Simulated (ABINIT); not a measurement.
# PbBrCl (P4/nmm): a self-consistent loop beyond G0W0, cycle by cycle, part 3 of 3

Wanted: G0W0 and self-consistent gaps of PbBrCl (P4/nmm), with the cost of the cycles.

ABINIT 10.8.3; LDA and many-body steps on it, plane waves. Known limits of the many-body steps: not at the basis limit; no spin-orbit coupling; coarse k mesh.

So far. Step 11 (evGW, cycle 1): Against G0W0 in ABINIT (2×2×1 mesh, 161 bands, screening to 106.1 eV, Godby-Needs plasmon pole), the gap moves by +0.476 eV. Step 14 (evGW, cycle 2): Against the cycle before, the gap moves by +0.043 eV.

## 15. Screening, 2×2×1 mesh, 161 bands, screening to 106.1 eV

This step: RPA screening on LDA, plane waves, norm-conserving pseudopotentials.

run.abi

```
acell 3*1.0 Angstrom
rprim 
  4.703055000000 0.000000000000 0.000000000000
  0.000000000000 4.703055000000 0.000000000000
  0.000000000000 0.000000000000 7.902407000000
ntypat 3
znucl 82 35 17
natom 6
typat 1 1 2 2 3 3
xred 
  0.500000000000 0.000000000000 0.766938000000
  0.000000000000 0.500000000000 0.233062000000
  0.000000000000 0.500000000000 0.635174000000
  0.500000000000 0.000000000000 0.364826000000
  0.000000000000 0.000000000000 0.000000000000
  0.500000000000 0.500000000000 0.000000000000
pp_dirpath "pseudos"
pseudos "Pb.upf, Br.upf, Cl.upf"
ecut 34
ngkpt 2 2 1
nshiftk 1
shiftk 0 0 0
kptopt 1
chksymbreak 0
istwfk *1
occopt 1
irdwfk 1
optdriver 3
nband 161
ecuteps 3.9
inclvkb 2
awtr 1
symchi 1
gwcalctyp 10
mbpt_sciss 2.390 eV
nqptdm 1
qptdm 
  0 0 0
indata_prefix "in"
outdata_prefix "out"
tmpdata_prefix "tmp"
```

Run with:

```console
$ OMP_NUM_THREADS=1 mpirun -n 4 abinit run.abi > log
```

Numbers of over 12 decimals in the logs are rounded to 6 here.

The log of the run:

```text
.Version 10.8.3 of ABINIT. v10.8.2 released Aug 2026.

 Symmetries : space group P4/n m m (#129); Bravais tP (primitive tetrag.)
[... echo of the input left out ...]
== DATASET  1 ==================================================================
-   mpi_nproc: 4, omp_nthreads: 1 (-1 if OMP is not activated)

--- !DatasetInfo
iteration_state: {dtset: 1, }
dimensions: {natom: 6, nkpt: 3, mband: 161, nsppol: 1, nspinor: 1, nspden: 1, mpw: 11227, }
cutoff_energies: {ecut:  34.0, pawecutdg:  -1.0, }
[...]
[... chi0 elements left out ...]
 For q-point:  0.000010 0.000020 0.000030
  dielectric constant =   4.4858
  dielectric constant without local fields =   5.0616

  Average fulfillment of the sum rule on Im[epsilon] for q-point    1 :     54.35  [%]
[... wings left out ...]
== END DATASET(S) ==============================================================
================================================================================

 -outvars: echo values of variables after computation  --------
           etotal      0.0000000000E+00
            nband         161
             nkpt           3
          spgroup         129
 [... the other variables as echoed above ...]

 Calculation completed.
```

The job ended after 47 s (4 MPI ranks of Arm Neoverse V1, shared host; peak memory 1.5 GiB).

Numbers from this step:

```yaml
eps_infinity_with_local_fields_on_this_mesh_along_the_program_s_q_direction: 4.486
the_same_without_local_fields: 5.062
plasma_frequency: 26.94 eV
plane_waves_in_the_screening_matrix: 417
```

This screening uses the functional's bands under a rigid shift, the mean opening of the cycle before.

## 16. Screening, 2×2×1 mesh, 161 bands, screening to 106.1 eV

This step: RPA screening on LDA from quasiparticle energies, plane waves, norm-conserving pseudopotentials.

Edit run.abi of step 15 so:

```diff
@@ -33,7 +33,8 @@
 symchi 1
+irdqps 1
 gwcalctyp 10
-mbpt_sciss 2.390 eV
-nqptdm 1
+nqptdm 2
 qptdm 
-  0 0 0
+  0.5000000000 0.0000000000 0.0000000000
+  0.5000000000 0.5000000000 0.0000000000
 indata_prefix "in"
```

mrgscr.stdin

```
2
merged
q0_SCR
out_SCR
1
```

Run with:

```console
$ OMP_NUM_THREADS=1 mpirun -n 4 abinit run.abi > log; mrgscr < mrgscr.stdin
```

The log of the run:

```text
.Version 10.8.3 of ABINIT. v10.8.2 released Aug 2026.

 Symmetries : space group P4/n m m (#129); Bravais tP (primitive tetrag.)
[... echo of the input left out ...]
== DATASET  1 ==================================================================
-   mpi_nproc: 4, omp_nthreads: 1 (-1 if OMP is not activated)

--- !DatasetInfo
iteration_state: {dtset: 1, }
dimensions: {natom: 6, nkpt: 3, mband: 161, nsppol: 1, nspinor: 1, nspden: 1, mpw: 11227, }
cutoff_energies: {ecut:  34.0, pawecutdg:  -1.0, }
[...]
q-point number  2        q = ( 0.500000, 0.500000, 0.000000) [r.l.u.]
--------------------------------------------------------------------------------
[... chi0 elements left out ...]
  Average fulfillment of the sum rule on Im[epsilon] for q-point    3 :     52.93  [%]

== END DATASET(S) ==============================================================
================================================================================

 -outvars: echo values of variables after computation  --------
           etotal      0.0000000000E+00
            nband         161
             nkpt           3
          spgroup         129
 [... the other variables as echoed above ...]

 Calculation completed.
```

It took 15 s on 4 MPI ranks; peak memory 1.2 GiB.

Numbers from this step:

- plasma frequency: 26.94 eV
- plane waves in the screening matrix: 417

This screening reads the quasiparticle levels of the cycle before.

## 17. evGW, cycle 3

This step: evGW on LDA, plane waves, norm-conserving pseudopotentials.

Edit run.abi of step 16 so:

```diff
@@ -27,14 +27,20 @@
 irdwfk 1
-optdriver 3
+optdriver 4
 nband 161
-ecuteps 3.9
-inclvkb 2
-awtr 1
-symchi 1
-irdqps 1
 gwcalctyp 10
-nqptdm 2
-qptdm 
+ecutsigx 34
+symsigma 1
+nkptgw 3
+kptgw 
+  0.0000000000 0.0000000000 0.0000000000
   0.5000000000 0.0000000000 0.0000000000
   0.5000000000 0.5000000000 0.0000000000
+bdgw 
+  33 52
+  33 52
+  33 52
+ecuteps 3.9
+irdscr 1
+ppmodel 1
+irdqps 1
 indata_prefix "in"
```

Run with:

```console
$ OMP_NUM_THREADS=1 mpirun -n 4 abinit run.abi > log
```

The log of the run:

```text
.Version 10.8.3 of ABINIT. v10.8.2 released Aug 2026.

 Symmetries : space group P4/n m m (#129); Bravais tP (primitive tetrag.)
[... echo of the input left out ...]
== DATASET  1 ==================================================================
-   mpi_nproc: 4, omp_nthreads: 1 (-1 if OMP is not activated)

--- !DatasetInfo
iteration_state: {dtset: 1, }
dimensions: {natom: 6, nkpt: 3, mband: 161, nsppol: 1, nspinor: 1, nspden: 1, mpw: 11227, }
cutoff_energies: {ecut:  34.0, pawecutdg:  -1.0, }
[...]
Convergence of QP corrections
 >>>>> For spin  1 <<<<<
.  kptgw no:  1; Maximum DeltaE = (   0.000   0.000) for band index: 19
.  kptgw no:  2; Maximum DeltaE = (  -0.838  -0.570) for band index:  3
.  kptgw no:  3; Maximum DeltaE = (   0.001   0.000) for band index:  7

== END DATASET(S) ==============================================================
================================================================================

 -outvars: echo values of variables after computation  --------
           etotal      0.0000000000E+00
            nband         161
             nkpt           3
          spgroup         129
 [... the other variables as echoed above ...]

 Calculation completed.
```

The job ended after 81 s (4 MPI ranks; peak memory 1.9 GiB).

Numbers from this step:

```
quasiparticle gap on the points computed              : 5.94 eV
gap of the density functional on the mesh             : 3.637 eV
k of the valence top                                  : 0.5, 0.5, 0
k of the conduction bottom                            : 0.5, 0, 0
least direct quasiparticle gap on the computed points : 6.117 eV
```

Against the cycle before, the gap moves by +0.005 eV.

## 18. Side by side

Times are wall times on 4 MPI ranks of Arm Neoverse V1, shared host, good to a factor of about two. A run's time includes the screening step that it read.

| run | mesh | bands | screening cutoff (eV) | DFT gap (eV) | gap on the mesh (eV) | direct (eV) | ε∞ used | time |
| --- | --- | --- | --- | --- | --- | --- | --- | --- |
| G0W0 | 2×2×1 | 161 | 106.1 | 3.637 | 5.416 | 5.418 | 5.91 | 79 s |
| evGW0, cycle 1 | 2×2×1 | 161 | 106.1 | 3.637 | 5.624 | 5.827 | 5.91 | 2.3 min |
| evGW0, cycle 2 | 2×2×1 | 161 | 106.1 | 3.637 | 5.471 | 5.646 | 5.91 | 2.3 min |
| evGW0, cycle 3 | 2×2×1 | 161 | 106.1 | 3.637 | 5.483 | 5.661 | 5.91 | 2.3 min |
| evGW0, cycle 4 | 2×2×1 | 161 | 106.1 | 3.637 | 5.482 | 5.660 | 5.91 | 2.3 min |
| evGW, cycle 1 | 2×2×1 | 161 | 106.1 | 3.637 | 5.892 | 6.068 | 4.68 | 2.4 min |
| evGW, cycle 2 | 2×2×1 | 161 | 106.1 | 3.637 | 5.935 | 6.112 | 4.50 | 2.4 min |
| evGW, cycle 3 | 2×2×1 | 161 | 106.1 | 3.637 | 5.940 | 6.117 | 4.49 | 2.4 min |

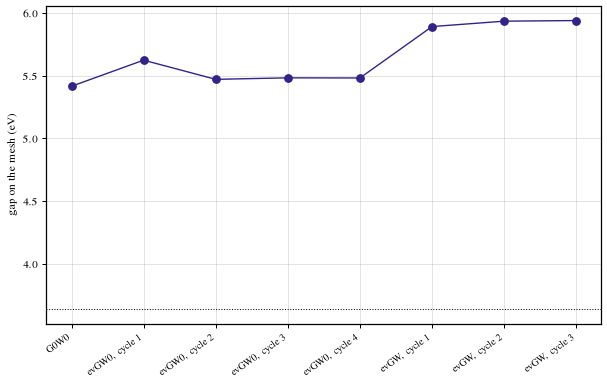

The gap through the cycles; the dotted line is the starting gap.

## 19. Summary of results

| Item | Value |
| --- | --- |
| G0W0 | 5.416 eV |
| evGW0, cycle 1 | 5.624 eV |
| evGW0, cycle 2 | 5.471 eV |
| evGW0, cycle 3 | 5.483 eV |
| evGW0, cycle 4 | 5.482 eV |
| evGW, cycle 1 | 5.892 eV |
| evGW, cycle 2 | 5.935 eV |
| evGW, cycle 3 | 5.940 eV |
| known limits | not at the basis limit; no spin-orbit coupling; coarse k mesh |

Only the bands that the input lists are updated; the others, empty or deep, keep the functional's energies or take a rigid shift. The evGW loop starts from the last levels of evGW0, so its cycles and time come on top of those. evGW0 ends at 5.48 eV, +0.07 eV from G0W0, after 4 cycles that took 5.4 min beside the first screening; the last moved the gap by 0.001 eV. evGW ends at 5.94 eV, +0.52 eV from G0W0, after 3 cycles that took 7.2 min beside the first screening; the last moved the gap by 0.005 eV. The first cycle of evGW0 takes the full correction, without the factor Z, so it overshoots the one-shot value. Bands and cutoff are finite, so the gap is not at the basis limit. The miss can reach some tenths of an eV and take either sign; the mesh is an error of its own. A denser mesh or path gives a starting gap of 2.89 eV: the GW mesh misses a band edge, so its gaps are not the fundamental one. The 2×2×1 mesh is coarse for this cell, which bears on the long-range parts of exchange and screening. Where an edge is built on 6p states of lead, bismuth or thallium, scalar-relativistic gaps usually stand too wide, by a few tenths to over one eV. In the updated screening the q = 0 part is built from Kohn-Sham bands under a rigid shift, the other q from the quasiparticle levels. The many-body steps are scalar-relativistic: spin-orbit coupling is not in them.

[Paths, hosts, dates, memory and timing lines, banners, echoed tables and standing remarks are left out of the program output.]

[Logs are printed without paths, hosts, clocks, repeated set-up lines and the standing remarks that a program may print on its own settings, such as how far it seeks lower states.]

[Runs of the session that timed out or met a known fault of the program may be left out.]

[Hosts, paths, dates, database ids (printed as entryN), source tags and the programs' standing remarks are cut or masked in the printed files.]

[G0W0 gaps are taken among the corrected bands and points alone; a level outside them can change the order at an edge.]

[Where the unnamed code stands beside ABINIT at settings called matched, ABINIT's density can come from a denser mesh and the files from another edition; pairs whose starting gaps differed by over 0.03 eV were left out, so agreement reads better than it is.]
